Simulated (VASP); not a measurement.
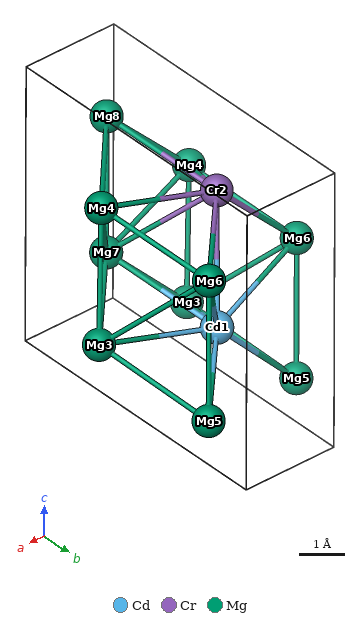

Figure 1. The input geometry (ball-and-stick view of the reduced cell, seen slightly off an axis; atoms are numbered from 1 in the order of the input). Near neighbours in the crystal (not all of them lie inside the picture): Cd has 2 Cr at 3.16 Å and 10 Mg at 3.08 to 3.20 Å; Cr has 2 Cd at 3.16 Å and 10 Mg at 3.04 to 3.20 Å; Mg has 2 Cd at 3.08 to 3.09 Å and 10 Mg at 3.07 to 3.19 Å; Mg has 2 Cr at 3.04 to 3.06 Å and 10 Mg at 3.02 to 3.26 Å; Mg has 2 Cd at 3.08 to 3.20 Å, 2 Cr at 3.04 to 3.20 Å and 8 Mg at 3.02 to 3.26 Å.

Run report: Mg₆CrCd, ELF calculation (part 1 of 2)

Mg₆CrCd (P1, 8 atoms in the cell), computed with Kohn-Sham DFT of a periodic cell, vdW-DF2, VASP PAW PBE potentials, recommended, spin-polarised (VASP 6.6.1).

The structure derives from a Materials Project entry.

### INCAR
```
SYSTEM = Mg6CrCd
PREC = Accurate ; ENCUT = 300
EDIFF = 1E-7 ; ISMEAR = 0
SIGMA = 0.01 ; LREAL = .False.
LASPH = .True. ; NELM = 150
ALGO = Normal ; ISIF = 2
LWAVE = .False. ; LCHARG = .True.
ISPIN = 2 ; MAGMOM = 0 3 0 0 0 0 0 0
LORBIT = 11 ; LMAXMIX = 4
GGA = ML ; LUSE_VDW = .True.
AGGAC = 0.0 ; ZAB_VDW = -1.8867
LELF = .True. ; ISYM = -1
```

### KPOINTS
```
Automatic mesh
0
Gamma
  6 5 5
  0 0 0
```

### POSCAR
```
Mg6CrCd
1.0
    4.9887790000     -0.0206890000      0.0123260000
    0.0004520000      3.0664020000      5.3806600000
    0.0263630000     -3.2462930000      5.4842180000
Cd Cr Mg
1 1 6
Direct
    0.5000000000      0.6659480000      0.6659480000
    0.5000000000      0.1674780000      0.1674780000
    0.0000000000      0.8332740000      0.8332740000
    0.0000000000      0.3292100000      0.3292100000
    0.0000000000      0.3294580000      0.8413240000
    0.0000000000      0.8413240000      0.3294580000
    0.5000000000      0.1683370000      0.6649670000
    0.5000000000      0.6649670000      0.1683370000
```

Launched with:
```bash
cat potpaw_PBE.64/Cd/POTCAR potpaw_PBE.64/Cr_pv/POTCAR potpaw_PBE.64/Mg/POTCAR > POTCAR
mpirun -np 1 vasp_std > vasp.out
```

### OSZICAR
```
N       E                     dE             d eps       ncg     rms          rms(c)
DAV:   1     0.132105922411E+03    0.13211E+03   -0.12314E+04 17432   0.780E+02
DAV:   2     0.493193680474E+01   -0.12717E+03   -0.12320E+03 16178   0.218E+02
DAV:   3    -0.568144660230E+00   -0.55001E+01   -0.53353E+01 19311   0.428E+01
DAV:   4    -0.636405034626E+00   -0.68260E-01   -0.67977E-01 17789   0.439E+00
DAV:   5    -0.637874531090E+00   -0.14695E-02   -0.14689E-02 20193   0.635E-01    0.836E+00
DAV:   6    -0.588149149350E+01   -0.52436E+01   -0.35588E+01 18699   0.327E+01    0.314E+01
DAV:   7     0.129920571471E+00    0.60114E+01   -0.28278E+01 19664   0.335E+01    0.613E+00
DAV:   8    -0.989607219740E-01   -0.22888E+00   -0.86298E-01 16714   0.463E+00    0.382E+00
DAV:   9    -0.222639229765E+00   -0.12368E+00   -0.38658E-01 18713   0.274E+00    0.113E+00
DAV:  10    -0.242336303623E+00   -0.19697E-01   -0.31506E-02 17756   0.113E+00    0.571E-01
DAV:  11    -0.246142552417E+00   -0.38062E-02   -0.88830E-03 17901   0.554E-01    0.251E-01
DAV:  12    -0.246159231033E+00   -0.16679E-04   -0.21212E-03 19074   0.257E-01    0.132E-01
DAV:  13    -0.246358536490E+00   -0.19931E-03   -0.43505E-04 17528   0.110E-01    0.373E-02
DAV:  14    -0.246382779260E+00   -0.24243E-04   -0.13617E-04 18081   0.586E-02    0.188E-02
DAV:  15    -0.246392030546E+00   -0.92513E-05   -0.14385E-05 17198   0.267E-02    0.755E-03
DAV:  16    -0.246393682743E+00   -0.16522E-05   -0.56870E-06 16829   0.127E-02    0.202E-03
DAV:  17    -0.246393604281E+00    0.78463E-07   -0.37836E-07 15387   0.352E-03
   1 F= -.24639360E+00 E0= -.24630659E+00  d E =-.174030E-03  mag=     4.1200
```

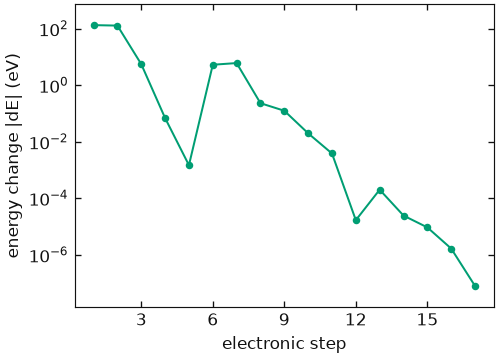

Figure 2. Convergence of the self-consistent field: energy change |dE| against the electronic step. It takes 17 electronic steps. The density is held fixed in the first few steps, and dE rises again when its update begins.

### Parts of OUTCAR
```
SYSTEM = Mg6CrCd
   PREC = Accurate
   ENCUT = 300
   EDIFF = 1E-7
   ISMEAR = 0
   LREAL = .False.
   LASPH = .True.
   NELM = 150
   ISIF = 2
   ISPIN = 2
   LORBIT = 11
   GGA = ML
   ISYM = -1

 ion  position               nearest neighbor table
   1  0.500  0.666  0.666-   5 3.08   3 3.08   7 3.08   5 3.09   3 3.09   6 3.10   7 3.11   6 3.13
                             2 3.16   2 3.16   8 3.17   8 3.20
   2  0.500  0.167  0.167-   6 3.04   4 3.04   6 3.06   4 3.06   5 3.07   8 3.08   5 3.09   8 3.11
                             1 3.16   1 3.16   7 3.17   7 3.20
   3  0.000  0.833  0.833-   7 3.07   1 3.08   7 3.08   1 3.09   8 3.09   5 3.10   5 3.10   8 3.12
                             4 3.16   4 3.16   6 3.19   6 3.19
   4  0.000  0.329  0.329-   6 3.02   2 3.04   2 3.06   8 3.07   8 3.09   7 3.10   5 3.11   7 3.13
                             3 3.16   3 3.16   6 3.17   5 3.26
   5  0.000  0.329  0.841-   2 3.07   1 3.08   6 3.08   7 3.09   1 3.09   2 3.09   3 3.10   3 3.10
                             7 3.10   4 3.11   6 3.23   4 3.26
   6  0.000  0.841  0.329-   4 3.02   2 3.04   2 3.06   5 3.08   8 3.09   1 3.10   8 3.10   1 3.13
                             4 3.17   3 3.19   3 3.19   5 3.23
   7  0.500  0.168  0.665-   3 3.07   3 3.08   1 3.08   5 3.09   4 3.10   5 3.10   1 3.11   4 3.13
                             8 3.14   2 3.17   8 3.18   2 3.20
   8  0.500  0.665  0.168-   4 3.07   2 3.08   4 3.09   6 3.09   3 3.09   6 3.10   2 3.11   3 3.12
                             7 3.14   1 3.17   7 3.18   1 3.20

IMPORTANT INFORMATION: All symmetrisations will be switched off!
NOSYMM: (Re-)initialisation of all symmetry stuff for point group C_1.

----------------------------------------------------------------------------------------

                                     Primitive cell

  volume of cell :     171.0315

  direct lattice vectors                    reciprocal lattice vectors
     4.988779000 -0.020689000  0.012326000     0.200454418  0.000814888 -0.000481238
     0.000452000  3.066402000  5.380660000     0.000429448  0.159966028  0.094687205
     0.026363000 -3.246293000  5.484218000    -0.000871868 -0.156947235  0.089443249

  length of vectors
     4.988837127  6.193086748  6.373049531     0.200456652  0.185889702  0.180646864

  position of ions in fractional coordinates (direct lattice)
     0.500000000  0.665948000  0.665948000
     0.500000000  0.167478000  0.167478000
     0.000000000  0.833274000  0.833274000
     0.000000000  0.329210000  0.329210000
     1.000000000  0.329458000  0.841324000
     0.000000000  0.841324000  0.329458000
     0.500000000  0.168337000  0.664967000
     0.500000000  0.664967000  0.168337000

  ion indices of the primitive-cell ions
   primitive index   ion index
                 1           1
                 2           2
                 3           3
                 4           4
                 5           5
                 6           6
                 7           7
                 8           8

----------------------------------------------------------------------------------------

 KPOINTS: Automatic mesh

Automatic generation of k-mesh.
 Grid dimensions read from file:
 generate k-points for:    6    5    5

 Generating k-lattice:

  Cartesian coordinates                     Fractional coordinates (reciprocal lattice)
     0.033409070  0.000135815 -0.000080206     0.166666667  0.000000000 -0.000000000
     0.000085890  0.031993206  0.018937441     0.000000000  0.200000000  0.000000000
    -0.000174374 -0.031389447  0.017888650    -0.000000000  0.000000000  0.200000000

  Length of vectors
     0.033409442  0.037177940  0.036129373

  Shift w.r.t. Gamma in fractional coordinates (k-lattice)
     0.000000000  0.000000000  0.000000000

 Subroutine IBZKPT returns following result:
 ===========================================

 Found    150 irreducible k-points:

 Following reciprocal coordinates:
            Coordinates               Weight
  0.000000  0.000000  0.000000      1.000000
  0.166667 -0.000000  0.000000      1.000000
  0.333333 -0.000000  0.000000      1.000000
  0.500000 -0.000000  0.000000      1.000000
 -0.333333  0.000000 -0.000000      1.000000
 -0.166667  0.000000 -0.000000      1.000000
  0.000000  0.200000  0.000000      1.000000
  0.166667  0.200000  0.000000      1.000000
  0.333333  0.200000  0.000000      1.000000
  0.500000  0.200000  0.000000      1.000000
 -0.333333  0.200000  0.000000      1.000000
 -0.166667  0.200000  0.000000      1.000000
  0.000000  0.400000  0.000000      1.000000
  0.166667  0.400000  0.000000      1.000000
  0.333333  0.400000  0.000000      1.000000
  0.500000  0.400000 -0.000000      1.000000
 -0.333333  0.400000 -0.000000      1.000000
 -0.166667  0.400000  0.000000      1.000000
 -0.000000 -0.400000  0.000000      1.000000
  0.166667 -0.400000 -0.000000      1.000000
  0.333333 -0.400000  0.000000      1.000000
  0.500000 -0.400000 -0.000000      1.000000
 -0.333333 -0.400000 -0.000000      1.000000
 -0.166667 -0.400000 -0.000000      1.000000
 [... further k-points ...]
   k-points           NKPTS =    150   k-points in BZ     NKDIM =    150   number of bands    NBANDS=     25
   number of dos      NEDOS =    301   number of ions     NIONS =      8
   total plane-waves  NPLWV =  36288
   dimension x,y,z NGX =    28 NGY =   36 NGZ =   36
   dimension x,y,z NGXF=    56 NGYF=   72 NGZF=   72
   ions per type =               1   1   6
   NGX,Y,Z   is equivalent  to a cutoff of   9.33,  9.66,  9.39 a.u.
   NGXF,Y,Z  is equivalent  to a cutoff of  18.66, 19.33, 18.78 a.u.
 SYSTEM =  Mg6CrCd
   PREC   = accura    normal or accurate (medium, high low for compatibility)
   ISTART =      0    job   : 0-new  1-cont  2-samecut
   ICHARG =      2    charge: 1-file 2-atom 10-const
   ISPIN  =      2    spin polarized calculation?
   LNONCOLLINEAR =      F non collinear calculations
   LSORBIT =      F    spin-orbit coupling
   LASPH  =      T    aspherical Exc in radial PAW
   ENCUT  =  300.0 eV  22.05 Ry    4.70 a.u.   7.05  8.75  9.00*2*pi/ulx,y,z
   NELM   =    150;   NELMIN=  2; NELMDL= -5     # of ELM steps
   EDIFF  = 0.1E-06   stopping-criterion for ELM
   LREAL  =      F    real-space projection
   EDIFFG = 0.1E-05   stopping-criterion for IOM
   NSW    =      0    number of steps for IOM
   IBRION =     -1    ionic relax: 0-MD 1-quasi-New 2-CG
   NFREE  =      0    steps in history (QN), initial steepest desc. (CG)
   ISIF   =      2    stress and relaxation
   ISYM   =     -1    0-nonsym 1-usesym 2-fastsym
   POTIM  = 0.5000    time-step for ionic-motion
   TEBEG  =    0.0;   TEEND  =   0.0 temperature during run
   PSTRESS=    0.0 pullay stress
   NELECT =      36.0000    total number of electrons
   NUPDOWN=      -1.0000    fix difference up-down
   EMIN   =  10.00;   EMAX   =-10.00  energy-range for DOS
   EFERMI =   0.00;   METHOD = LEGACY
   ISMEAR =     0;   SIGMA  =   0.01  broadening in eV -4-tet -1-fermi 0-gaus
   EFERMI_NEDOS =   21; number of points for ismear=-14 and -15
   IALGO  =     38    algorithm
   IMIX   =      4    mixing-type and parameters
     AMIX     =   0.40;   BMIX     =  1.00
     AMIX_MAG =   1.60;   BMIX_MAG =  1.00
  volume/ion in A,a.u.               =      21.38       144.27
  Fermi-wavevector in a.u.,A,eV,Ry     =   0.973831  1.840274 12.903045  0.948347
  Thomas-Fermi vector in A             =   2.104242
   LORBIT       =     11    0 simple, 1 ext, 2 COOP (PROOUT), +10 PAW based schemes
   GGA     = ML    functional components
   LHFCALC =     F    Hartree Fock is set to
   AEXX    =    0.0000 exact exchange contribution
   IVDW_NL    =     1    kernel type
   BPARAM     = 6.3000
   IVDW    =     0    specifies the selected vdW correction
   LEPSILON=     F    determine dielectric tensor
   LRPA    =     F    only Hartree local field effects (RPA)
 spin polarized calculation
 Gauss-broadening in eV      SIGMA  =   0.01
  energy-cutoff  :      300.00
  volume of cell :      171.03
 maximum number of plane-waves:      2038
   NGX = 15   NGY = 17   NGZ = 17

 number of electron      36.0000058 magnetization       4.1199446

 Free energy of the ion-electron system (eV)
  ---------------------------------------------------
  ext. energy  EPLUGINS =         0.00000000
  ---------------------------------------------------
  free energy    TOTEN  =        -0.24639360 eV

  energy without entropy =       -0.24621957  energy(sigma->0) =       -0.24630659

 E-fermi :   3.1450     XC(G=0):  -9.2027     alpha+bet : -8.1904

 val. band max:        3.1422388037   @ k =  -0.0000   0.0000  -0.2000
 cond. band min:       3.1471004953   @ k =   0.5000  -0.0000   0.0000
 fundamental gap:      0.0048616915
 Fermi energy:         3.1449929305

 spin component 1

 k-point     1 :       0.0000    0.0000    0.0000
  band No.  band energies     occupation
      1     -40.8263      1.00000
      2     -40.8183      1.00000
      3     -40.7946      1.00000
      4      -5.7372      1.00000
      5      -5.6714      1.00000
      6      -5.6596      1.00000
      7      -5.6514      1.00000
      8      -5.6290      1.00000
      9      -4.1578      1.00000
     10       0.0177      1.00000
     11       0.6269      1.00000
     12       0.7014      1.00000
     13       0.8755      1.00000
     14       1.0989      1.00000
     15       1.2480      1.00000
     16       1.7167      1.00000
     17       1.7835      1.00000
     18       1.8274      1.00000
     19       1.9580      1.00000
     20       2.5317      1.00000
     21       2.7143      1.00000
     22       3.5168      0.00000
     23       5.9901      0.00000
     24       6.1902      0.00000
     25       6.4648      0.00000

 k-point     2 :       0.1667   -0.0000    0.0000
  band No.  band energies     occupation
      1     -40.8265      1.00000
      2     -40.8184      1.00000
      3     -40.7946      1.00000
      4      -5.7247      1.00000
      5      -5.6772      1.00000
      6      -5.6570      1.00000
      7      -5.6494      1.00000
      8      -5.6349      1.00000
      9      -3.9871      1.00000
     10      -0.1974      1.00000
     11       0.4868      1.00000
     12       0.8086      1.00000
     13       0.9545      1.00000
     14       1.0271      1.00000
     15       1.1804      1.00000
     16       1.2743      1.00000
     17       1.8759      1.00000
     18       1.9062      1.00000
     19       2.4784      1.00000
     20       2.5344      1.00000
     21       2.7137      1.00000
     22       4.5184      0.00000
     23       4.9328      0.00000
     24       5.1733      0.00000
     25       5.2958      0.00000
```

The VASP run behind this (8 atoms in its input) took 6.8 min (wall time) on one MPI rank of Intel Xeon Platinum 8488C (Sapphire Rapids). The host was shared, so the time is rough.
